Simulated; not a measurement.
# Heat capacity of Si from its phonons

Si, hexagonal, space group P6/mmm (No. 191), a = 2.608 Å and c = 2.472 Å. The phonons behind the curve were computed with LDA from force constants that density-functional perturbation theory gave on 6 × 6 × 4 wavevectors (a plane-wave cutoff of 420 eV and 18 × 18 × 16 k-points), at the computed lattice constants.

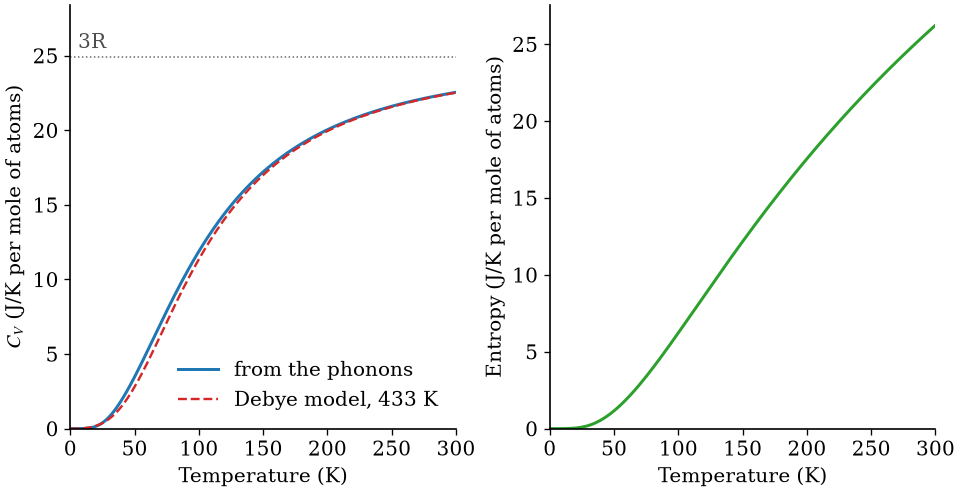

At 300 K the heat capacity is 22.5 J/K per mole of atoms, 90 % of the classical 3R = 24.9. It passes half of the classical value at 104 K. The highest phonon frequency is 365 cm⁻¹, which corresponds to 525 K: far below that temperature the stiffest modes are hardly excited. The dashed line is a Debye model with 433 K, taken from the second moment of the spectrum. It departs most near 66 K, where it is 0.8 J/K lower than the sum over the computed modes. The vibrational entropy at 300 K is 26.2 J/K per mole of atoms. The calculation is harmonic and at constant volume, so a measured heat capacity at constant pressure lies somewhat higher at high temperature.

Si normally takes another structure (Fd3̄m).

Measured cost: 88 s on 4 threads of Arm Neoverse V2, shared host (DFPT phonons, LDA, Si, 1 atom, k-mesh 18×18×16, cutoff 420 eV, q-mesh 6×6×4).
